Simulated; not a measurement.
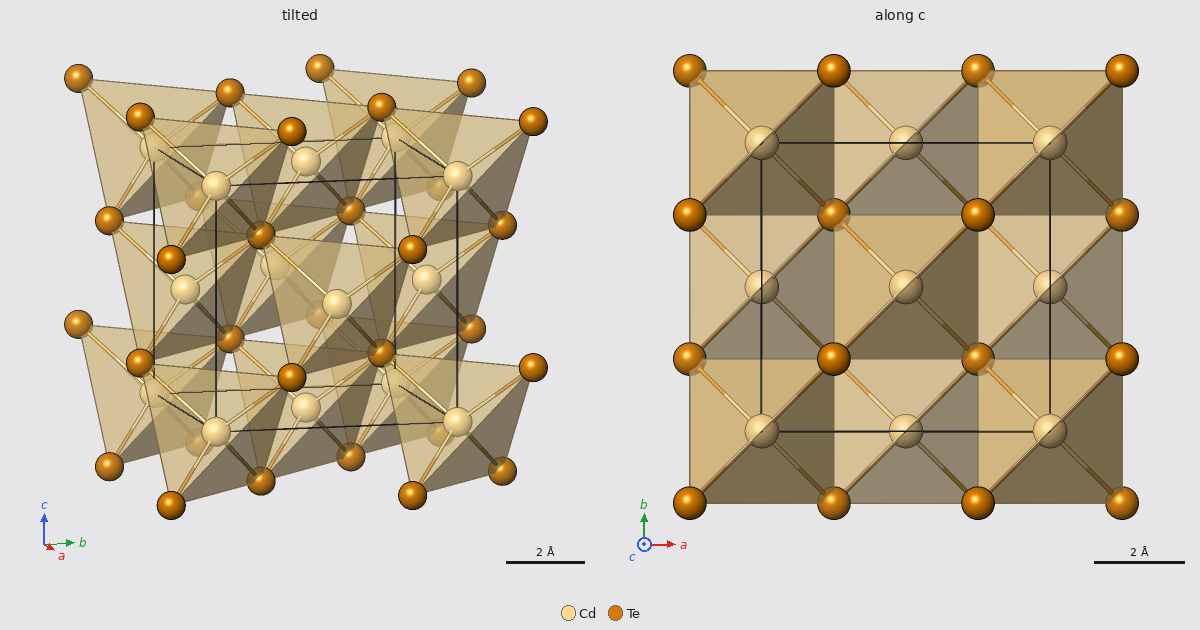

Structure drawing (polyhedral), viewed slightly off an axis and along the c axis. The conventional unit cell is outlined; an atom on or near a face, edge or corner is repeated at each equivalent position. Some neighbours outside the box are added. Cell: a = 6.420 Å, b = 6.420 Å, c = 6.420 Å, α = 90.00°, β = 90.00°, γ = 90.00°.

Give a description of the structure.

The stoichiometry is CdTe. The atoms follow space group F-43m (No. 216); the Bravais lattice is face-centred cubic. Type of structure: zinc blende (sphalerite type). It has 8 atoms to the cell (4 Cd, 4 Te). The polyhedra are CdTe4 tetrahedra; they share corners. The neighbours of Cd are four Te in a tetrahedral arrangement at about 2.8 Å. Te is coordinated by four Cd in a tetrahedral arrangement at about 2.8 Å. The bonds build a three-dimensional framework.

The model was built from a structure as deposited in the Crystallography Open Database. The cell was then strained or its atoms displaced on purpose. A calculation with the program used it as input.
